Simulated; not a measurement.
# The self-interstitial O_i (6-fold void) in Na2MoO4 (Fd-3m) at charge −2

How does the lattice of Na2MoO4 (Fd-3m) respond to O_i (6-fold void) at charge −2, and which states lie at the filling edge? The model is a cell of 56 host atoms with 1 O put in.

Calculated with an electronic-structure code; plane-wave PAW DFT, PBEsol; relaxation and single points of a defect supercell at fixed charge in a uniform background.

### Step 1. The starting structure

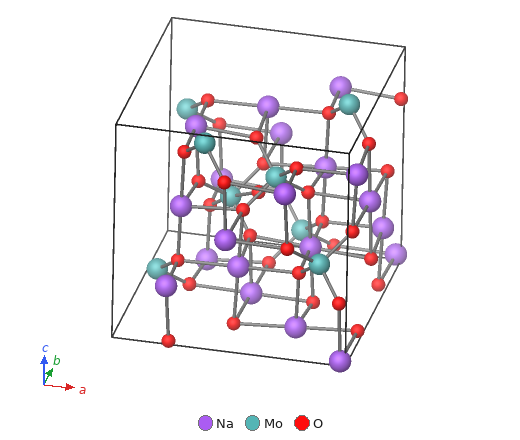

The cell as given, slightly off an axis (sodium purple, molybdenum teal, oxygen red). Some periodic images of atoms are drawn too.

The cell holds 57 atoms: 16 Na, 8 Mo and 33 O. Cell: a = 9.086 Å, b = 9.086 Å, c = 9.086 Å, α = 90.0°, β = 90.0°, γ = 90.0°. It derives from Na2MoO4 (space group Fd-3m). Nearest the centre at fractional (0.397, 0.625, 0.353): O57 at 0.00 Å, O36 at 1.98 Å, O54 at 1.98 Å, Mo20 at 1.99 Å, Mo22 at 1.99 Å, O26 at 2.19 Å, O49 at 2.19 Å, O30 at 2.37 Å. The cell carries charge −2.

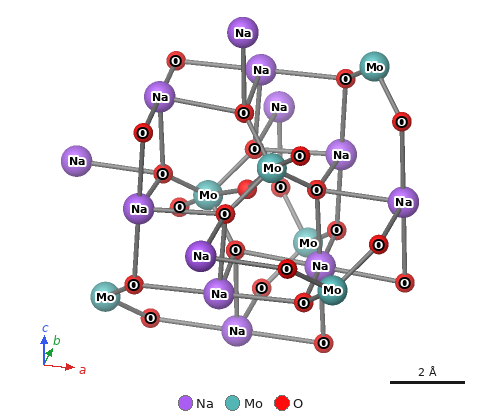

The atoms within 5 Å of the centre.

Screening for the image-charge correction: ε∞ = 2.94, ε0 = 6.43, from a response run on this crystal (DFPT, PBEsol) at that run's own cell.

The cell's shortest repeat is 9.1 Å.

### Step 2. Relaxing the atoms, PBEsol

Random displacements of about 0.05 Å break the site symmetry at the start, so that the relaxation can reach a distorted minimum if there is one. Forces are taken at one point at (¼, ¼, ¼). The cell holds 2 electrons more than the neutral one, with a uniform background that keeps it neutral on the whole.

Contents of qm2.relax/input.yaml:

```yaml
crystal:
  lattice:
    - [9.08573038, 0.0, 0.0]
    - [0.0, 9.08573038, 0.0]
    - [0.0, 0.0, 9.08573038]
  atoms:
    - { symbol: Na, position: [0.125, 0.125, 0.125] }
    - { symbol: Na, position: [0.125, 0.625, 0.625] }
    - { symbol: Na, position: [0.625, 0.125, 0.625] }
    - { symbol: Na, position: [0.625, 0.625, 0.125] }
    - { symbol: Na, position: [0.125, 0.375, 0.375] }
    - { symbol: Na, position: [0.125, 0.875, 0.875] }
    - { symbol: Na, position: [0.625, 0.375, 0.875] }
    - { symbol: Na, position: [0.625, 0.875, 0.375] }
    - { symbol: Na, position: [0.375, 0.375, 0.125] }
    - { symbol: Na, position: [0.375, 0.875, 0.625] }
    - { symbol: Na, position: [0.875, 0.375, 0.625] }
    - { symbol: Na, position: [0.875, 0.875, 0.125] }
    - { symbol: Na, position: [0.375, 0.125, 0.375] }
    - { symbol: Na, position: [0.375, 0.625, 0.875] }
    - { symbol: Na, position: [0.875, 0.125, 0.875] }
    - { symbol: Na, position: [0.875, 0.625, 0.375] }
    - { symbol: Mo, position: [0.0, 0.0, 0.5] }
    - { symbol: Mo, position: [0.0, 0.5, 0.0] }
    - { symbol: Mo, position: [0.5, 0.0, 0.0] }
    - { symbol: Mo, position: [0.5, 0.5, 0.5] }
    - { symbol: Mo, position: [0.25, 0.25, 0.75] }
    - { symbol: Mo, position: [0.25, 0.75, 0.25] }
    - { symbol: Mo, position: [0.75, 0.25, 0.25] }
    - { symbol: Mo, position: [0.75, 0.75, 0.75] }
    - { symbol: O, position: [0.36275759, 0.36275759, 0.86275759] }
    - { symbol: O, position: [0.36275759, 0.86275759, 0.36275759] }
    - { symbol: O, position: [0.86275759, 0.36275759, 0.36275759] }
    - { symbol: O, position: [0.86275759, 0.86275759, 0.86275759] }
    - { symbol: O, position: [0.38724241, 0.11275759, 0.11275759] }
    - { symbol: O, position: [0.38724241, 0.61275759, 0.61275759] }
    - { symbol: O, position: [0.88724241, 0.11275759, 0.61275759] }
    - { symbol: O, position: [0.88724241, 0.61275759, 0.11275759] }
    - { symbol: O, position: [0.11275759, 0.11275759, 0.38724241] }
    - { symbol: O, position: [0.11275759, 0.61275759, 0.88724241] }
    - { symbol: O, position: [0.61275759, 0.11275759, 0.88724241] }
    - { symbol: O, position: [0.61275759, 0.61275759, 0.38724241] }
    - { symbol: O, position: [0.11275759, 0.38724241, 0.11275759] }
    - { symbol: O, position: [0.11275759, 0.88724241, 0.61275759] }
    - { symbol: O, position: [0.61275759, 0.38724241, 0.61275759] }
    - { symbol: O, position: [0.61275759, 0.88724241, 0.11275759] }
    - { symbol: O, position: [0.13724241, 0.13724241, 0.86275759] }
    - { symbol: O, position: [0.13724241, 0.63724241, 0.36275759] }
    - { symbol: O, position: [0.63724241, 0.13724241, 0.36275759] }
    - { symbol: O, position: [0.63724241, 0.63724241, 0.86275759] }
    - { symbol: O, position: [0.13724241, 0.36275759, 0.63724241] }
    - { symbol: O, position: [0.13724241, 0.86275759, 0.13724241] }
    - { symbol: O, position: [0.63724241, 0.36275759, 0.13724241] }
    - { symbol: O, position: [0.63724241, 0.86275759, 0.63724241] }
    - { symbol: O, position: [0.38724241, 0.38724241, 0.38724241] }
    - { symbol: O, position: [0.38724241, 0.88724241, 0.88724241] }
    - { symbol: O, position: [0.88724241, 0.38724241, 0.88724241] }
    - { symbol: O, position: [0.88724241, 0.88724241, 0.38724241] }
    - { symbol: O, position: [0.36275759, 0.13724241, 0.63724241] }
    - { symbol: O, position: [0.36275759, 0.63724241, 0.13724241] }
    - { symbol: O, position: [0.86275759, 0.13724241, 0.13724241] }
    - { symbol: O, position: [0.86275759, 0.63724241, 0.63724241] }
    - { symbol: O, position: [0.397476, 0.625, 0.352524] }
  host:
    repeats: [1, 1, 1]
    atoms:
      - { symbol: Na, position: [0.125, 0.125, 0.125] }
      - { symbol: Na, position: [0.125, 0.625, 0.625] }
      # ... 54 more atoms of the perfect host
total_charge: -2
basis:
  ecutwfc: 420
  xc_grid: 2
hamiltonian:
  xc: pbesol
kpoints:
  mp_grid: { grid: [1, 1, 1], shift: [0.25, 0.25, 0.25] }
scf:
  occupations: { method: fixed }
  max_iter: 100
output:
  forces: true
  charged_corrections:
    epsilon: 2.94
    static_epsilon: 6.43
    defect_position: [0.397476, 0.625, 0.352524]
relax:
  f_tol: 0.02
  max_steps: 80
  random_displacement: { amplitude: 0.05, seed: 7891 }
checkpoint:
  write: "../qm2.relax.run"
  compress: false
  write_wavefunctions: true
  write_every: 100000
```

Command:

```bash
> dft run input.yaml --threads 4 --pin off --max-ram 7536MiB --backend cpu --events-out ev --progress --plain --runs-dir out
```

Numbers of over 12 decimals in the logs are rounded to 6 here.

Output:

```text
[... repeated set-up lines and file paths are left out, and long positions are rounded to six places ...]
Engine: dft, aarch64-unknown-linux-gnu
Pseudopotentials: kind: paw
Pseudopotential: Na, paw, valence charge 9, recommended cutoff 420 eV (normal), Na.paw
Pseudopotential: Mo, paw, valence charge 14, recommended cutoff 420 eV (normal), Mo.paw
Pseudopotential: O, paw, valence charge 6, recommended cutoff 420 eV (normal), O.paw
Functional definition: PBEsol
  exchange = pbesol_x
  correlation = pbesol_c
Crystal: 57 atoms, lattice volume = 750.032 Å³
Basis set: ecut = 420 eV, 14771 PW (Γ), exchange–correlation on 128×128×128 points (8 copies of the dense FFT grid, shifted against one another)
Bands: 285, of which v1, the nominal top of the filled ones, is band 228 counted from 1 (227 counted from 0)
Symmetry: 1 space group operations
k-points: 1
Non-local potential: Na, projectors of the file, l = 0: 3, l = 1: 2, l = 2: 1
Non-local potential: Mo, projectors of the file, l = 0: 3, l = 1: 2, l = 2: 2, l = 3: 1
Non-local potential: O, projectors of the file, l = 0: 2, l = 1: 2, l = 2: 1
PAW form: soft (Blöchl's): semilocal exchange-correlation on the pseudo side does not see the compensation charge
PAW frozen core: Na, regenerated for the run's functional, and the local potential with it (the file was generated under x = pbe(κ = 0.804, μ = 0.219515), c = pbe(β = 0.066725))
PAW frozen core: Mo, regenerated for the run's functional, and the local potential with it (the file was generated under x = pbe(κ = 0.804, μ = 0.219515), c = pbe(β = 0.066725))
PAW frozen core: O, regenerated for the run's functional, and the local potential with it (the file was generated under x = pbe(κ = 0.804, μ = 0.219515), c = pbe(β = 0.066725))
PAW one-centre angular grid: Na, 110 points (default); XC on 64 Gauss nodes
PAW one-centre angular grid: Mo, 590 points (default); XC on 64 Gauss nodes
PAW one-centre angular grid: O, 110 points (default); XC on 64 Gauss nodes
Initial density: superposition of atomic densities (neutral atoms scaled as one to the charged cell's electrons: chi_scale 0, normalization atom), corrected by the library's trained network
Initial wavefunctions: pseudopotential atomic-orbital guess
Functional: x = pbesol(κ = 0.804, μ = 0.123457), c = pbesol(β = 0.046)
SCF iter   1: F=—  HF=-81314.272316 eV  |F-HF|=—  |Δ(HF+E_count)|=         —  Δρ=2.94e-2  dr2=9.51e0  ethr=1.77e-3  ⟨swp⟩=4.0  Hψ=837  notcnv=0  defer=52
preconditioner: auto → Resta (q_TF=auto, 2.511 Å⁻¹)  ε∞=3.7  [insulator: Δε(μ)=1.649 eV  Ē_g=15.776 eV  n_scr=202 (ndim 8)  ℏωp=25.7 eV  f_vac=0.055  ε∞_Penn≈3.7]
SCF iter   2: F=—  HF=-81315.533898 eV  |F-HF|=—  |Δ(HF+E_count)|=    1.26e0  Δρ=8.51e-2  dr2=1.16e2  ethr=1.77e-3  ⟨swp⟩=2.0  Hψ=415  notcnv=0  defer=47  recentre
SCF iter   3: F=—  HF=-81313.542386 eV  |F-HF|=—  |Δ(HF+E_count)|=    1.99e0  Δρ=2.26e-2  dr2=7.08e0  ethr=1.77e-3  ⟨swp⟩=2.0  Hψ=449  notcnv=0  defer=45
SCF iter   4: F=—  HF=-81312.800784 eV  |F-HF|=—  |Δ(HF+E_count)|=   7.42e-1  Δρ=1.56e-2  dr2=4.24e0  ethr=1.55e-3  ⟨swp⟩=2.0  Hψ=306  notcnv=0  defer=44
SCF iter   5: F=—  HF=-81312.362832 eV  |F-HF|=—  |Δ(HF+E_count)|=   4.38e-1  Δρ=3.76e-2  dr2=1.75e1  ethr=9.31e-4  ⟨swp⟩=2.0  Hψ=410  notcnv=0  defer=51  recentre
SCF iter   6: F=—  HF=-81312.330312 eV  |F-HF|=—  |Δ(HF+E_count)|=   3.25e-2  Δρ=1.32e-2  dr2=2.72e0  ethr=9.31e-4  ⟨swp⟩=2.0  Hψ=404  notcnv=0  defer=46
SCF iter   7: F=—  HF=-81312.108590 eV  |F-HF|=—  |Δ(HF+E_count)|=   2.22e-1  Δρ=5.61e-3  dr2=5.77e-1  ethr=5.97e-4  ⟨swp⟩=2.0  Hψ=243  notcnv=0  defer=45
SCF iter   8: F=—  HF=-81312.080080 eV  |F-HF|=—  |Δ(HF+E_count)|=   2.85e-2  Δρ=5.51e-3  dr2=5.19e-1  ethr=1.26e-4  ⟨swp⟩=2.0  Hψ=305  notcnv=0  defer=47
SCF iter   9: F=—  HF=-81312.058392 eV  |F-HF|=—  |Δ(HF+E_count)|=   2.17e-2  Δρ=2.80e-3  dr2=1.24e-1  ethr=1.14e-4  ⟨swp⟩=1.0  Hψ=240  notcnv=0  defer=45
SCF iter  10: F=—  HF=-81312.056214 eV  |F-HF|=—  |Δ(HF+E_count)|=   2.18e-3  Δρ=2.64e-3  dr2=1.09e-1  ethr=2.72e-5  ⟨swp⟩=2.0  Hψ=245  notcnv=0  defer=46
SCF iter  11: F=—  HF=-81312.055109 eV  |F-HF|=—  |Δ(HF+E_count)|=   1.11e-3  Δρ=2.46e-3  dr2=8.57e-2  ethr=2.38e-5  ⟨swp⟩=2.0  Hψ=242  notcnv=0  defer=46
SCF iter  12: F=—  HF=-81312.054070 eV  |F-HF|=—  |Δ(HF+E_count)|=   1.04e-3  Δρ=1.92e-3  dr2=5.19e-2  ethr=1.88e-5  ⟨swp⟩=1.0  Hψ=240  notcnv=0  defer=45
SCF iter  13: F=—  HF=-81312.052787 eV  |F-HF|=—  |Δ(HF+E_count)|=   1.28e-3  Δρ=4.27e-4  dr2=2.55e-3  ethr=1.14e-5  ⟨swp⟩=1.0  Hψ=240  notcnv=0  defer=45
SCF iter  14: F=—  HF=-81312.059690 eV  |F-HF|=—  |Δ(HF+E_count)|=   6.90e-3  Δρ=9.02e-4  dr2=1.10e-2  ethr=5.59e-7  ⟨swp⟩=2.0  Hψ=339  notcnv=0  defer=45
SCF iter  15: F=—  HF=-81312.059507 eV  |F-HF|=—  |Δ(HF+E_count)|=   1.83e-4  Δρ=4.68e-4  dr2=3.22e-3  ethr=5.59e-7  ⟨swp⟩=1.0  Hψ=285  notcnv=0  defer=45
SCF iter  16: F=—  HF=-81312.059430 eV  |F-HF|=—  |Δ(HF+E_count)|=   7.71e-5  Δρ=5.20e-5  dr2=3.36e-5  ethr=5.59e-7  ⟨swp⟩=1.0  Hψ=240  notcnv=0  defer=45
SCF iter  17: F=—  HF=-81312.059429 eV  |F-HF|=—  |Δ(HF+E_count)|=   7.24e-7  Δρ=4.12e-5  dr2=2.68e-5  ethr=7.38e-9  ⟨swp⟩=2.0  Hψ=336  notcnv=0  defer=45
SCF iter  18: F=-81312.059428 eV  HF=-81312.059429 eV  |F-HF|=6.63e-7  |Δ(HF+E_count)|=   3.45e-7  Δρ=9.04e-6  dr2=9.87e-7  ethr=2.19e-9  ⟨swp⟩=2.0  Hψ=732  notcnv=0
SCF 1 converged in 18 iterations: F = -81312.059428 eV  dr2 = 9.87e-7
  greatest PAW one-centre occupation: 0.999 electrons in one spin orbital (limit 2), on the Na atom at site 15 (counted from 0), in its partial waves of l = 0
relax step   1: F+E_penalty+E_count = -81312.05942803 eV  Δ(F+E_penalty+E_count) = +0.000e0 eV  max|allowed force component| = 7.095e0 eV/Å  Δτ_max = 0.0000 Å  (18 SCF iters, dr2 threshold 1.00e-5 eV, accepted)
[... the SCF cycles and remarks between the steps are left out from here to the last step ...]
relax step   2: F+E_penalty+E_count = -81316.64646631 eV  Δ(F+E_penalty+E_count) = -4.587e0 eV  max|allowed force component| = 3.942e0 eV/Å  Δτ_max = 0.1948 Å  (8 SCF iters, dr2 threshold 1.00e-4 eV, accepted)
relax step   3: F+E_penalty+E_count = -81318.20464149 eV  Δ(F+E_penalty+E_count) = -1.558e0 eV  max|allowed force component| = 1.989e0 eV/Å  Δτ_max = 0.1996 Å  (7 SCF iters, dr2 threshold 1.00e-4 eV, accepted)
relax step   4: F+E_penalty+E_count = -81318.62040929 eV  Δ(F+E_penalty+E_count) = -4.158e-1 eV  max|allowed force component| = 4.652e-1 eV/Å  Δτ_max = 0.0844 Å  (7 SCF iters, dr2 threshold 1.00e-4 eV, accepted)
relax step   5: F+E_penalty+E_count = -81318.74890966 eV  Δ(F+E_penalty+E_count) = -1.285e-1 eV  max|allowed force component| = 3.578e-1 eV/Å  Δτ_max = 0.1228 Å  (8 SCF iters, dr2 threshold 1.35e-5 eV, accepted)
relax step   6: F+E_penalty+E_count = -81318.85268173 eV  Δ(F+E_penalty+E_count) = -1.038e-1 eV  max|allowed force component| = 1.656e-1 eV/Å  Δτ_max = 0.2000 Å  (7 SCF iters, dr2 threshold 8.00e-6 eV, accepted)
relax step   7: F+E_penalty+E_count = -81318.85985477 eV  Δ(F+E_penalty+E_count) = -7.173e-3 eV  max|allowed force component| = 2.356e-1 eV/Å  Δτ_max = 0.1547 Å  (8 SCF iters, dr2 threshold 5.87e-6 eV, accepted)
relax step   8: F+E_penalty+E_count = -81318.87423542 eV  Δ(F+E_penalty+E_count) = -1.438e-2 eV  max|allowed force component| = 2.608e-2 eV/Å  Δτ_max = 0.0579 Å  (6 SCF iters, dr2 threshold 1.19e-5 eV, accepted)
relax step   9: F+E_penalty+E_count = -81318.87916755 eV  Δ(F+E_penalty+E_count) = -4.932e-3 eV  max|allowed force component| = 4.845e-2 eV/Å  Δτ_max = 0.1071 Å  (10 SCF iters, accepted)
relax step  10: F+E_penalty+E_count = -81318.88042579 eV  Δ(F+E_penalty+E_count) = -1.258e-3 eV  max|allowed force component| = 3.865e-2 eV/Å  Δτ_max = 0.0167 Å  (8 SCF iters, accepted)
relax step  11: F+E_penalty+E_count = -81318.89934216 eV  Δ(F+E_penalty+E_count) = -1.892e-2 eV  max|allowed force component| = 1.620e-1 eV/Å  Δτ_max = 0.2000 Å  (9 SCF iters, dr2 threshold 9.51e-7 eV, accepted)
relax step  12: F+E_penalty+E_count = -81318.87455998 eV  Δ(F+E_penalty+E_count) = +2.478e-2 eV  max|allowed force component| = 3.633e-1 eV/Å  Δτ_max = 0.1751 Å  (8 SCF iters, dr2 threshold 1.67e-5 eV, rejected (line search))
relax step  13: F+E_penalty+E_count = -81318.90619754 eV  Δ(F+E_penalty+E_count) = -6.855e-3 eV  max|allowed force component| = 5.792e-2 eV/Å  Δτ_max = 0.0652 Å  (10 SCF iters, accepted)
relax step  14: F+E_penalty+E_count = -81318.90717035 eV  Δ(F+E_penalty+E_count) = -9.728e-4 eV  max|allowed force component| = 1.100e-2 eV/Å  Δτ_max = 0.0149 Å  (7 SCF iters, dr2 threshold 4.29e-7 eV, accepted)
iter 1 solved again at ethr=1.74e-10 eV; its pass at ethr=3.10e-3 eV (dr2=7.95e-7 eV) is discarded
SCF iter   1: F=—  HF=-81318.904728 eV  |F-HF|=—  |Δ(HF+E_count)|=         —  Δρ=1.57e-5  dr2=8.23e-7  ethr=1.74e-10  ⟨swp⟩=2.0  Hψ=867  notcnv=0  defer=41
SCF iter   2: F=—  HF=-81318.907170 eV  |F-HF|=—  |Δ(HF+E_count)|=   2.44e-3  Δρ=8.53e-6  dr2=3.17e-7  ethr=1.74e-10  ⟨swp⟩=3.0  Hψ=638  notcnv=0  defer=41
SCF iter   3: F=-81318.907170 eV  HF=-81318.907170 eV  |F-HF|=1.04e-7  |Δ(HF+E_count)|=   8.53e-8  Δρ=4.72e-6  dr2=8.52e-8  ethr=2.19e-11  ⟨swp⟩=2.0  Hψ=858  notcnv=0
SCF 15 converged in 3 iterations: F = -81318.907170 eV  dr2 = 8.52e-8
relax step  15: F+E_penalty+E_count = -81318.90717045 eV  Δ(F+E_penalty+E_count) = -9.927e-8 eV  max|allowed force component| = 1.103e-2 eV/Å  Δτ_max = 0.0000 Å  (3 SCF iters, accepted)
NSCF: frozen V_eff on 1 k-points
the band table was solved once a step of the walk had ended and its energy, with any forces and stress, was formed, with the checks that follow a solve (1102 applications of the Hamiltonian). They found nothing against the state; [...]
SCF converged after 3 iterations
Free energy (F): -81318.907170 eV
Harris-Foulkes:  -81318.907170 eV  (|F-HF|=1.04e-7)
Internal energy: -81318.907170 eV  (E = F + TS)
E sigma→0 (E₀):  -81318.907170 eV
Fermi energy:    6.037783 eV
--- Per-component energies (eV) ---
  E_band       = -5488.968120
  E_kinetic    = 11224.779478
  E_local      = -42014.764113  (includes V_loc(G=0)·N_el)
  E_nonlocal   = 4594.609544
  E_hartree    = 14682.068168
  E_xc         = -4482.254139
  E_vxc        = -5711.309737  (∫ρ·V_xc dr)
  E_paw        = -34221.581777  (= ΣΔE_a)
  E_vpaw       = -2946.494189  (= ΣTr[D̂ρ^β])
  E_aug_tail   = 0.081887  (compensation charges beyond the density's cutoff)
  E_ewald      = -31105.560215
  E_core_change = 3.713996  (= ΣΔE_core)
  E_smearing   = -0.000000  (= −TS)
  E_closure    = 0.000000  (closes the sum)
  E_deformation_potential = -28.192905  (in the stress; not in F)
  Σ components = -81318.907170   (vs F -81318.907170, Δ=0.00e0)
--- Forces (eV/Å), atoms counted from 1 ---
  atom   1  Na     0.00039066    -0.00035506    -0.00035140
  atom   2  Na    -0.00009888    -0.00141635    -0.00064600
  [... 1 atom left out ...]
  atom   4  Na     0.00070926    -0.00187903     0.00080441
  [... 15 atoms left out ...]
  atom  20  Mo     0.00581791    -0.00675103     0.00330921
  [... 1 atom left out ...]
  atom  22  Mo     0.01102782    -0.00976285     0.00787985
  [... 3 atoms left out ...]
  atom  26  O     -0.00196203     0.00193493     0.00350200
  [... 3 atoms left out ...]
  atom  30  O     -0.00070828     0.00059948     0.00256844
  [... 5 atoms left out ...]
  atom  36  O     -0.00317359    -0.00258865    -0.00168287
  [... 5 atoms left out ...]
  atom  42  O      0.00162861     0.00263163    -0.00050764
  [... 6 atoms left out ...]
  atom  49  O     -0.00142866     0.00208672    -0.00355294
  [... 4 atoms left out ...]
  atom  54  O     -0.00224349    -0.00181007    -0.00282231
  [... 2 atoms left out ...]
  atom  57  O     -0.00524555     0.00703848    -0.00674028
  max |Σ_I F_I| component: 1.84e-4 eV/Å
--- Charged-cell corrections in eV (Makov–Payne, q = -2.000 e, ε = 6.430) ---
  F (periodic)     = -81318.907170  (uncorrected; the corrections below are reported, never added to it)
  E_corr1          = +1.398672  (monopole, q²α_M/2εL)
  F Makov-Payne    = -81317.508499  (F + E_corr1; no measured alignment; for a localised charge, not one spread in a band: unchecked)
  no potential alignment in this run, which stands beside a crystal: run the host's input off dft write-host-input, and read the two finished runs by dft place-levels (neither reads a slab, a wire or a sheet, whose cell leaves a vacuum)
--- Band table (eV) ---
  k-point 0: bands = ["-56.0958", "-56.0596", "-56.0586", "-56.0582", [... 277 left out ...] "14.4548", "14.6387", "14.7221", "14.8205"]
--- Relaxed structure (15 steps of the walk, 14 accepted, 0 SCFs on fresh bases) ---
  F+E_penalty+E_count = -81318.90717045 eV   max|allowed force component| = 1.103e-2 eV/Å
  atoms:
    - { symbol: Na, position: [0.127062, 0.115048, 0.129708] }
    - { symbol: Na, position: [0.132264, 0.621609, 0.623406] }
    [... 1 atom left out ...]
    - { symbol: Na, position: [0.610353, 0.622015, 0.142151] }
    [... 15 atoms left out ...]
    - { symbol: Mo, position: [0.496716, 0.509157, 0.489916] }
    [... 1 atom left out ...]
    - { symbol: Mo, position: [0.263745, 0.744615, 0.254297] }
    [... 3 atoms left out ...]
    - { symbol: O, position: [0.338403, 0.897774, 0.357992] }
    [... 3 atoms left out ...]
    - { symbol: O, position: [0.387206, 0.613504, 0.621213] }
    [... 5 atoms left out ...]
    - { symbol: O, position: [0.679637, 0.565801, 0.434199] }
    [... 5 atoms left out ...]
    - { symbol: O, position: [0.143363, 0.633791, 0.364919] }
    [... 6 atoms left out ...]
    - { symbol: O, position: [0.387388, 0.377197, 0.386167] }
    [... 4 atoms left out ...]
    - { symbol: O, position: [0.337580, 0.641367, 0.100450] }
    [... 2 atoms left out ...]
    - { symbol: O, position: [0.451954, 0.657427, 0.340287] }
```

The job ended after 4.1 min (4 threads of Arm Neoverse N1, shared host; peak memory 1.5 GiB; 15 min of CPU time).

(Continued in part 2 of 2.)

[Logs are printed without paths, hosts, clocks, repeated set-up lines and the standing remarks that a program may print on its own settings, such as how far it seeks lower states.]

[Hosts, paths, dates, database ids (printed as entryN), source tags and the programs' standing remarks are cut or masked in the printed files.]

[A defect's name tells the site on which it was built; relaxed atoms can leave that site.]

[For some hosts the program warned that the k-mesh of the response run may be too coarse for force constants and the static dielectric constant; such warnings are not shown here.]
